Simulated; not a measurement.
# LaSi3Ru (I4mm): relaxation of cell and ions

What cell does LaSi3Ru (I4mm) relax to? Aim: a relaxation of cell and ions, for LaSi3Ru (I4mm), run from a script.

Computed with an electronic-structure code through its Python package. Level of theory: DFT LDA, plane waves, PAW.

### 1 The system

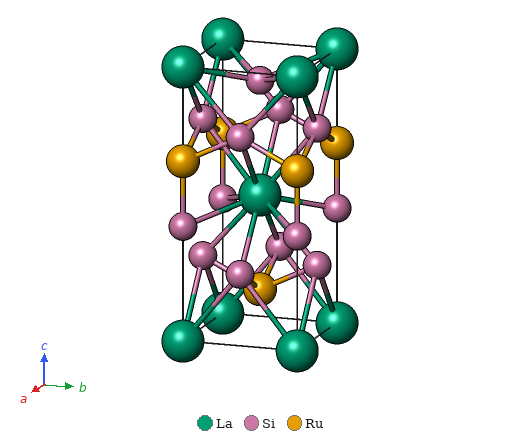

The structure that the script starts from, seen slightly off an axis (lanthanum teal, silicon pink, ruthenium amber). The cell is the conventional one. Atoms on cell faces are repeated.

No structure file is read: the coordinates are typed or built in the script.

### 2 The code

File vcrelax_lasi3ru.py:

```python
# -*- coding: utf-8 -*-
"""Cell relaxation of LaSi3Ru."""

import dft
from ase.data import atomic_numbers
import numpy as np
import spglib

def edges_and_angles(cell):
    cell = np.asarray(cell)
    a, b, c = np.linalg.norm(cell, axis=1)
    cosines = cell[1] @ cell[2] / (b * c), cell[0] @ cell[2] / (a * c), cell[0] @ cell[1] / (a * b)
    return (a, b, c, *np.degrees(np.arccos(cosines)))

lattice = dft.Lattice.of(
    (-2.13273, 2.13273, 4.98223),
    (2.13273, -2.13273, 4.98223),
    (2.13273, 2.13273, -4.98223),
)
sites = [
    ("La", (0.99929, 0.99929, 0.0)),
    ("Si", (0.41773, 0.41773, 0.0)),
    ("Si", (0.26066, 0.76066, 0.5)),
    ("Si", (0.76066, 0.26066, 0.5)),
    ("Ru", (0.65565, 0.65565, 0.0)),
]
structure = dft.Crystal(lattice=lattice)
for symbol, position in sites:
    structure = structure.atom(symbol, position)

# only the volume may change
job = (
    structure.calculation()
    .functional("LDA")
    .pseudopotentials("paw")
    .basis(35 * dft.Ry)
    .kpoints(spacing=0.22)  # the mesh must be finer for metals
    .occupations(dft.OccupationsMethod.FERMI_DIRAC, width=0.1)  # fractional filling near the Fermi level
    .relax(force_tolerance=0.02, max_steps=40, fix_cell=["shape"])  # relax until the tolerances are met
    .band_table()  # levels at the mesh points
    .density()
)
steps = []


def collect(event):
    if event["event"] == "relax_step":
        steps.append(event["data"])


done = job.session().plan().execute(on_event=collect)
r = done.report
for s in steps:
    flag = "" if s["accepted"] else "  (rejected)"
    print("step %2d  E = %.5f eV  largest force component = %.4f eV/A%s" % (s["step"], s["lagrangian_ev"], s["allowed_force_max_ev_ang"], flag))

first, last = steps[0], steps[-1]
symbols = [site.symbol for site in done.lattice.sites]
print(f"energy gained {first['lagrangian_ev'] - last['lagrangian_ev']:.4f} eV in {len(steps) - 1} steps")
for label, vectors in (("before", first["cell_ang"]), ("after", done.lattice.cell_ang)):
    print(label, "a b c (A) {:.4f} {:.4f} {:.4f}  angles {:.2f} {:.2f} {:.2f}".format(*edges_and_angles(vectors)), f" V = {abs(np.linalg.det(vectors)):.3f} A^3")
print("final stress xx yy zz (GPa, compression positive):", np.round(np.diag(r["stress_gpa"]), 3) + 0.0)

print("atom   start x y z (A)              end x y z (A)")
for symbol, a, b in zip(symbols, first["positions_ang"], last["positions_ang"]):
    print(f"{symbol:3s}", " ".join(f"{v:8.4f}" for v in a), "  ", " ".join(f"{v:8.4f}" for v in b))

fractions = [site.position_frac for site in done.lattice.sites]
numbers = [atomic_numbers[s] for s in symbols]
for tolerance in (1e-3, 1e-2, 1e-1):
    print(f"space group at {tolerance} A:", spglib.get_spacegroup((done.lattice.cell_ang, fractions, numbers), symprec=tolerance))

change = np.array(last["positions_ang"]) @ np.linalg.inv(last["cell_ang"]) - np.array(first["positions_ang"]) @ np.linalg.inv(first["cell_ang"])
moved = np.linalg.norm(change @ np.array(last["cell_ang"]), axis=1)
print("displacement within the cell, strain taken out (A):", " ".join(f"{s}:{d:.3f}" for s, d in zip(symbols, moved)))

n_atoms = len(r["lattice"]["sites"])
print("F =", round(r["free_energy_ev"], 4), "eV for", n_atoms, "atoms")
print("E(sigma -> 0) =", round(r["energy_sigma0_ev"], 4), "eV, TS =", round(r["entropy_ts_ev"], 5), "eV")
print("closed by", r["closed_by"], "after", r["n_iterations"], "iterations")

gap = None if "band_edges_ev" not in r else r["band_edges_ev"][1] - r["band_edges_ev"][0]
print("gap on the k mesh:", "withheld (metal, or smearing too wide to tell)" if gap is None else f"{gap:.3f} eV")
print("lowest empty less highest filled band, by band count:", round(r["gap_by_band_count_ev"], 3), "eV")

rho = done.density()
total = sum(ch.density_e_per_ang3 for ch in rho.channels[:2]) if len(rho.channels) < 3 else rho.channels[0].density_e_per_ang3
print("grid", rho.dims, "electrons", round(float(total.mean() * rho.cell_volume_ang3), 4))
print(f"density range {total.min():.4f} to {total.max():.4f} e/A^3")
print(np.array2string(total[:: max(rho.dims[0] // 8, 1), :: max(rho.dims[1] // 8, 1), 0], precision=3, suppress_small=True))
```

### 3 Launch

Command:

```
$ python vcrelax_lasi3ru.py
```

Output:

```text
step  1  E = -13664.18716 eV  largest force component = 0.2130 eV/A
step  2  E = -13664.24180 eV  largest force component = 0.0885 eV/A
step  3  E = -13664.24775 eV  largest force component = 0.0559 eV/A
step  4  E = -13664.24795 eV  largest force component = 0.0152 eV/A
step  5  E = -13664.24777 eV  largest force component = 0.0155 eV/A
energy gained 0.0606 eV in 4 steps
before a b c (A) 5.8241 5.8241 5.8241  angles 137.04 137.04 62.38  V = 90.647 A^3
after a b c (A) 5.7463 5.7463 5.7463  angles 137.04 137.04 62.38  V = 87.065 A^3
final stress xx yy zz (GPa, compression positive): [-0.199 -0.199  0.272]
atom   start x y z (A)              end x y z (A)
La    0.0000   0.0000   9.9574     -0.0000   0.0000   9.8225
Si    0.0000   0.0000   4.1625     -0.0000   0.0000   4.1081
Si    2.1327   0.0000   2.5973      2.1043   0.0000   2.5653
Si    0.0000   2.1327   2.5973      0.0000   2.1043   2.5653
Ru    0.0000   0.0000   6.5332     -0.0000   0.0000   6.4412
space group at 0.001 A: I4mm (107)
space group at 0.01 A: I4mm (107)
space group at 0.1 A: I4mm (107)
displacement within the cell, strain taken out (A): La:0.002 Si:0.001 Si:0.003 Si:0.003 Ru:0.005
F = -13664.2478 eV for 5 atoms
E(sigma -> 0) = -13664.2174 eV, TS = 0.06067 eV
closed by deck_thresholds after 6 iterations
gap on the k mesh: withheld (metal, or smearing too wide to tell)
lowest empty less highest filled band, by band count: -2.391 eV
grid (45, 45, 45) electrons 39.0
density range 0.0407 to 10.1132 e/A^3
[[ 1.361  1.672  0.27   0.131  0.219  0.238  0.158  0.295  1.662]
 [ 1.672  0.535  0.086  0.114  0.194  0.203  0.149  0.503  1.64 ]
 [ 0.27   0.086  0.081  0.169  0.326  0.318  0.199  0.271  0.489]
 [ 0.131  0.114  0.169  0.364  0.235  0.384  0.253  0.176  0.159]
 [ 0.219  0.194  0.326  0.235  0.123  0.519  0.433  0.495  0.298]
 [ 0.238  0.203  0.318  0.384  0.519  0.899  5.702  3.595  0.448]
 [ 0.158  0.149  0.199  0.253  0.433  5.702 10.073  2.615  0.283]
 [ 0.295  0.503  0.271  0.176  0.495  3.595  2.615  0.344  0.167]
 [ 1.662  1.64   0.489  0.159  0.298  0.448  0.283  0.167  0.592]]
```

Run time: 2.3 min. Hardware: 1 thread of Arm Neoverse V2, shared host; peak memory 0.62 GiB.

A comment line of the script is reworded here; the code is as run.

### 4 What the engine kept of the run

The report of the run holds:

```csv
item,value
SCF cycles in all,31
k-points solved,102
plane waves,2081
bands,25
valence electrons,39
free energy (eV),-13664.24777
Fermi level (eV),13.031
pressure (GPa; positive when compressed),-0.04
```

### 5 Path of the relaxation

The steps of the relaxation:

```csv
step,E - E(step 1) (eV/cell),largest force component (eV/Å),pressure (GPa),volume (Å³)
1,0.0000,0.2130,-5.21,90.65
2,-0.0546,0.0885,1.77,85.96
3,-0.0606,0.0559,-0.11,87.09
4,-0.0608,0.0152,-0.04,87.07
5,-0.0606,0.0155,-0.04,87.07
```

Step 1 is the start. Step 5 repeats the geometry before it on a plane-wave basis chosen anew for that cell, so its energy need not be comparable with the rows above.

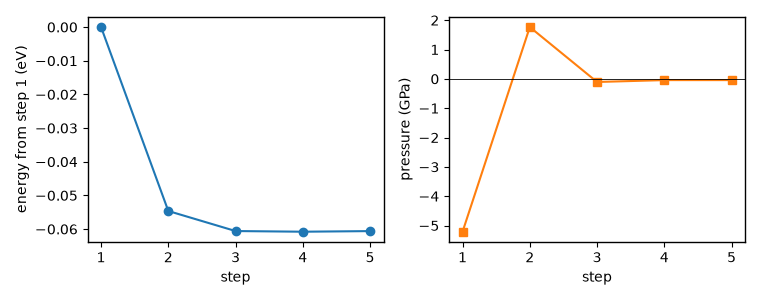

Energy and pressure along the relaxation.

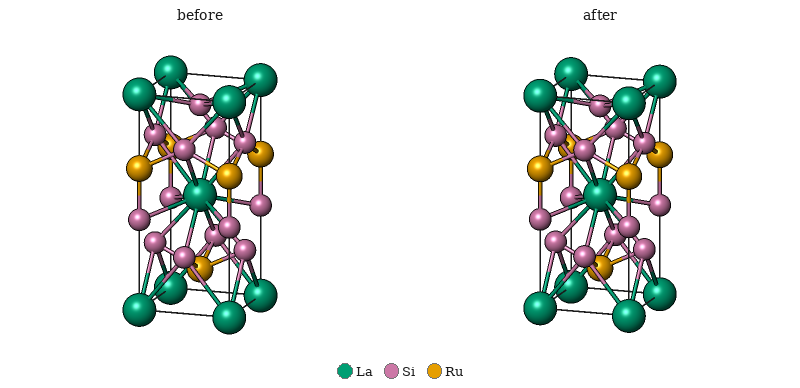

Before and after, at one scale.

Lengths and angles in the start's conventional setting:

|  | before | after | change |
| --- | --- | --- | --- |
| a (Å) | 4.265 | 4.209 | -1.3 % |
| b (Å) | 4.265 | 4.209 | -1.3 % |
| c (Å) | 9.964 | 9.831 | -1.3 % |
| volume (Å³/atom) | 18.13 | 17.41 | -4.0 % |
| shortest distance (Å) | 2.371 | 2.333 | -1.6 % |
| space group (0.01 Å) | I4mm | I4mm | same |

The run keeps the 8 symmetry operations of the start, so it could not have lowered the symmetry.

### 6 Results

```
                                         quantity                                                                      value
                                      free energy                                        -13664.2478 eV (-2732.8496 eV/atom)
                          moves of the relaxation                                                                          3
energy gained (ahead of the last change of basis)                                                              12.2 meV/atom
                     last largest force component                                                                0.0155 eV/Å
                        relaxed conventional cell  a = 4.209 Å, b = 4.209 Å, c = 9.831 Å, α = 90.00°, β = 90.00°, γ = 90.00°
                           space group at the end                                                                       I4mm
```

In words: The volume shrank by 4.0 % over 3 moves (some cell parameters were held, so the cell is relaxed in part), and the space group stayed I4mm. Caveats:
- No spin polarisation was allowed.
- Energies along a relaxation are free energies. Rows at an unchanged volume are solved on a plane-wave basis chosen afresh for that cell, so the energy jumps there and such rows are no steps of the walk.
- Edges and angles that the script prints are those of the cell as typed, here a primitive one.
- The fields are valence quantities on the plane-wave grid; their values near the nuclei depend on the potentials.
- This cell is a computed structure, which may not be the phase found in nature.
